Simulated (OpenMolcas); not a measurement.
# Multiconfigurational calculation, with input and output: V⁴⁺

System: V⁴⁺, among 6 point charges of −1.5 e at 1.97 Å, octahedron (Oh), whose field is part of the energies.
Method: state-averaged CASSCF, active space 1 electron in the shell 3d, basis ANO-RCC-VTZP, DKH2 scalar Hamiltonian, spin-orbit coupling by RASSI with atomic mean-field integrals (OpenMolcas).

### Input file
```
&GATEWAY
Coord
1

V 0.0 0.0 0.0
Basis=ANO-RCC-VTZP
Group=XYZ
NoMove
AngMom=0.0 0.0 0.0
AMFI
XField
3 Angstrom 0
1.970000 0.000000 0.000000 -1.500000
0.000000 1.970000 0.000000 -1.500000
0.000000 0.000000 1.970000 -1.500000
&SEWARD
&RASSCF
FileOrb=start.orb
Symmetry=1
Spin=2
nActEl=1 0 0
Inactive=3 6
Ras2=5 0
CIRoot=5 5 1
SDav=5
CIMx=300
Iter=120 100
PrWF=0.3
OrbListing=Nothing
MaxOrb=0
>>> COPY $Project.JobIph JOB001
&RASSI
NrOfJobIphs=1 5
1 2 3 4 5
IphNames
JOB001
EJob
SpinOrbit
DIPRint=1.0
SOCoupling=1000.0
Subsets=2
Property=9
'ANGMOM' 1 'ANGMOM' 2 'ANGMOM' 3 'MLTPL  1' 1 'MLTPL  1' 2 'MLTPL  1' 3
'AMFI' 1 'AMFI' 2 'AMFI' 3
SOProperty=3
'ANGMOM' 1 'ANGMOM' 2 'ANGMOM' 3
```

The file start.orb holds starting orbitals from an earlier step. A driver script formed the levels outside the program, from RASSI's spin-orbit matrix and the active-space energies, averaged over the components of each term or state.

Run as:
```bash
OMP_NUM_THREADS=1 MOLCAS_MEM=1689 MOLCAS_PROJECT=a pymolcas a.inp > a.log  # once for each step of the input, in one work folder
```

### Output (extracts)
```
--- SEWARD ---
Basis set label: V.ANO-RCC...6S5P3D2F1G.

      Electronic valence basis set:
      ------------------
      Associated Effective Charge  23.000000 au
      Associated Actual Charge     23.000000 au
      Nuclear Model: Point charge

      Shell  nPrim  nBasis  Cartesian Spherical Contaminant
         s      21       6        X
         p      15       5        X
         d      10       3                 X
         f       6       2                 X
         g       4       1                 X
                  Relativistic Douglas-Kroll-Hess integrals:
                    - DKH order of Hamiltonian: 2
                    - DKH order of Properties : 0
                  Atomic mean-field integrals
--- RASSCF ---
Wave function specifications:
      -----------------------------

      Number of closed shell electrons          18
      Number of electrons in active shells       1
      Max number of holes in RAS1 space          0
      Max nr of electrons in RAS3 space          0
      Number of inactive orbitals                9
      Number of active orbitals                  5
      Number of secondary orbitals              45
      Spin quantum number                      0.5
      State symmetry                             1
Orbital specifications:
      -----------------------

      Symmetry species                           1   2
                                                ag  au
      Frozen orbitals                            0   0
      Inactive orbitals                          3   6
      Active orbitals                            5   0
      RAS1 orbitals                              0   0
      RAS2 orbitals                              5   0
      RAS3 orbitals                              0   0
      Secondary orbitals                        22  23
      Deleted orbitals                           0   0
      Number of basis functions                 30  29
      Number of CSFs                             5
      Number of root(s) required                 5
      Iter CI   SX   CI       RASSCF       Energy    max ROT     max BLB   max BLB  Level Ln srch  Step   QN
          iter iter root      energy       change     param      element    value   shift minimum  type update
 Nr of preliminary CI iterations:   1
        1   1    9    0  -954.08516811    0.00E+00  -2.94E-01*   6  12 2 -5.28E-01*  0.25   0.00    SX    NO
        2   1    8    0  -954.36234438   -2.77E-01* -1.85E-02    6  15 2 -8.63E-02*  0.41   0.00    SX    NO
        3   1    7    0  -954.36718691   -4.84E-03* -4.60E-03    6   9 2  7.55E-03*  0.39   0.00    SX    NO
        4   1    7    0  -954.36730536   -1.18E-04*  3.58E-04    3  11 1 -2.39E-03*  0.40   0.00    SX    NO
        5   1    6    0  -954.36730904   -3.69E-06* -1.44E-04    5   8 2  2.58E-04*  0.40   1.15    QN   YES
        6   1    4    0  -954.36730918   -1.34E-07*  4.29E-06    3  11 1 -1.79E-05   0.40   0.98    QN   YES
        7   1    3    0  -954.36730918   -1.94E-10   4.67E-07    3   9 1 -2.12E-06   0.40   1.07    QN   YES
      Convergence after  7 iterations
        8   1    3    0  -954.36730918   -5.68E-12   4.67E-07    4  13 2  2.40E-07   0.40   1.07    QN   YES
      Natural orbitals and occupation numbers for root  1
      sym 1:  -0.000000   1.000000   0.000000  -0.000000   0.000000
      Natural orbitals and occupation numbers for root  2
      sym 1:   0.000000  -0.000000  -0.000000   1.000000   0.000000
      Natural orbitals and occupation numbers for root  3
      sym 1:   1.000000   0.000000  -0.000000   0.000000   0.000000
::    RASSCF root number  1 Total energy:   -954.37320104
::    RASSCF root number  2 Total energy:   -954.37320104
::    RASSCF root number  3 Total energy:   -954.37320104
::    RASSCF root number  4 Total energy:   -954.35847139
::    RASSCF root number  5 Total energy:   -954.35847139
--- RASSI ---
SPIN-FREE ENERGIES:
  (Shifted by EMIN (a.u.) =       -954.3732010370)

 SF State       Relative EMIN(au)   Rel lowest level(eV)    D:o, cm**(-1)      L_eff

     1             0.0000000000        0.0000000000              0.0000         2.0
     2             0.0000000000        0.0000000000              0.0000         2.0
     3             0.0000000000        0.0000000000              0.0000         2.0
     4             0.0147296471        0.4008141167           3232.7839         2.0
     5             0.0147296471        0.4008141167           3232.7839         2.0
     Dipole printing threshold changed to   1.00000000E+00
Eigenvalues of complex Hamiltonian:
   -----------------------------------
  (Shifted by EMIN (a.u.) =       -954.3732010370)

 SO State       Relative EMIN(au)   Rel lowest level(eV)    D:o, cm**(-1)     J-value

     1            -0.0006697872        0.0000000000              0.0000         1.0
     2            -0.0006697872        0.0000000000              0.0000         1.0
     3            -0.0006697872        0.0000000000              0.0000         1.8
     4            -0.0006697872        0.0000000000              0.0000         1.8
     5             0.0010985251        0.0481182283            388.0997         2.0
     6             0.0010985251        0.0481182283            388.0997         2.0
     7             0.0148501718        0.4223195982           3406.2373         1.2
     8             0.0148501718        0.4223195982           3406.2373         1.2
     9             0.0148501718        0.4223195982           3406.2373         2.2
    10             0.0148501718        0.4223195982           3406.2373         2.2
Weights of the five most important spin-orbit-free states for each spin-orbit state.

 SO State  Total energy (au)           Spin-free states, spin, and weights
 -------------------------------------------------------------------------------------------------------
    1        -0.000670       3 0.5  0.6615    1 0.5  0.1654    2 0.5  0.1654    5 0.5  0.0078    4 0.5  0.0000
    2        -0.000670       3 0.5  0.6615    1 0.5  0.1654    2 0.5  0.1654    5 0.5  0.0078    4 0.5  0.0000
    3        -0.000670       2 0.5  0.4961    1 0.5  0.4961    4 0.5  0.0078    3 0.5  0.0000    5 0.5  0.0000
    4        -0.000670       2 0.5  0.4961    1 0.5  0.4961    4 0.5  0.0078    3 0.5  0.0000    5 0.5  0.0000
    5         0.001099       3 0.5  0.3333    1 0.5  0.3333    2 0.5  0.3333    5 0.5  0.0000    4 0.5  0.0000
    6         0.001099       3 0.5  0.3333    1 0.5  0.3333    2 0.5  0.3333    5 0.5  0.0000    4 0.5  0.0000
    7         0.014850       5 0.5  0.9922    3 0.5  0.0052    1 0.5  0.0013    2 0.5  0.0013    4 0.5  0.0000
    8         0.014850       5 0.5  0.9922    3 0.5  0.0052    1 0.5  0.0013    2 0.5  0.0013    4 0.5  0.0000
    9         0.014850       4 0.5  0.9922    2 0.5  0.0039    1 0.5  0.0039    3 0.5  0.0000    5 0.5  0.0000
   10         0.014850       4 0.5  0.9922    2 0.5  0.0039    1 0.5  0.0039    3 0.5  0.0000    5 0.5  0.0000
 -------------------------------------------------------------------------------------------------------
```

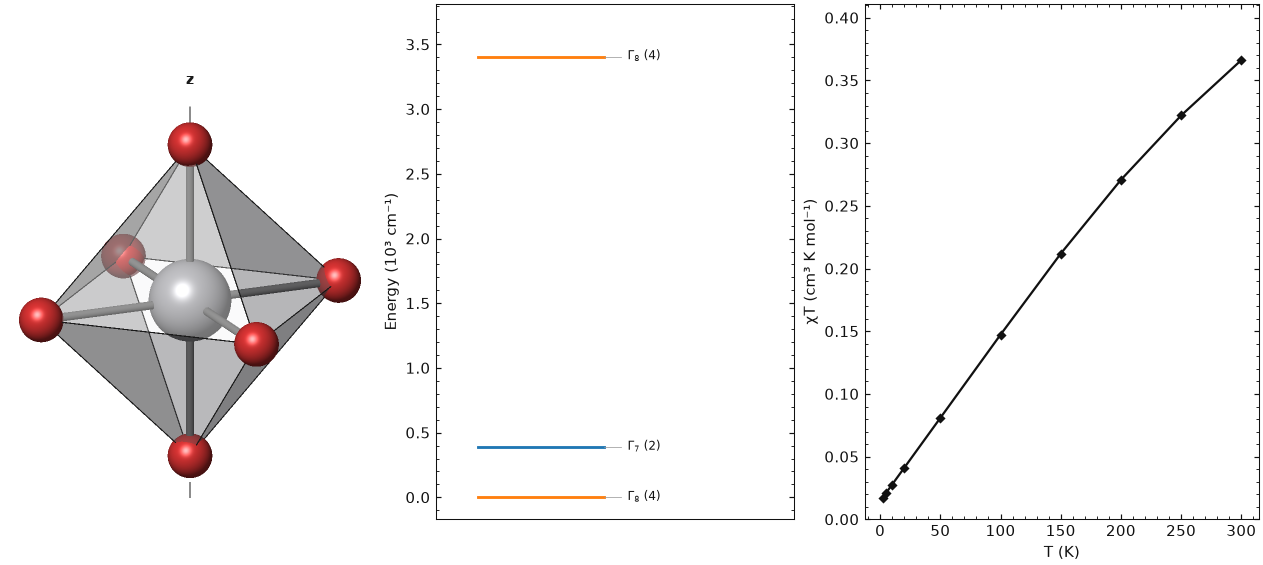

**Figure 1.** V⁴⁺ (3d) among 6 point charges of −1.5 e at 1.97 Å, arranged as: octahedron (Oh), with its levels and susceptibility. Labels give the representation in O, Td, D4 or D3 as the site allows (double group for half-integer spin) where it could be assigned and, in brackets, the degeneracy; spin-free states, where drawn, share the zero of the spin-orbit levels. Powder susceptibility by Van Vleck's formula. The ground level is Γ₈, 4-fold degenerate, 100 % from states of spin multiplicity 2. The next level lies at 388 cm⁻¹ (Γ₇). χT is 0.0172 cm³ K mol⁻¹ at 2 K and 0.366 at 300 K, an effective moment of 1.71 μB.

### Results in brief

- outcome: converged
- energy of the lowest spin-free term: −954.37320 hartree
- energy of the lowest spin-orbit level: −954.37387 hartree
- largest spread among components of a term: 0.0 cm⁻¹
- hardware: 1 thread of Arm Neoverse V1, 24 GiB of memory available, shared host
- wall time: 1.6 s

### Notes

To bear in mind: point charges lack covalency, field too small at true ligand charges.
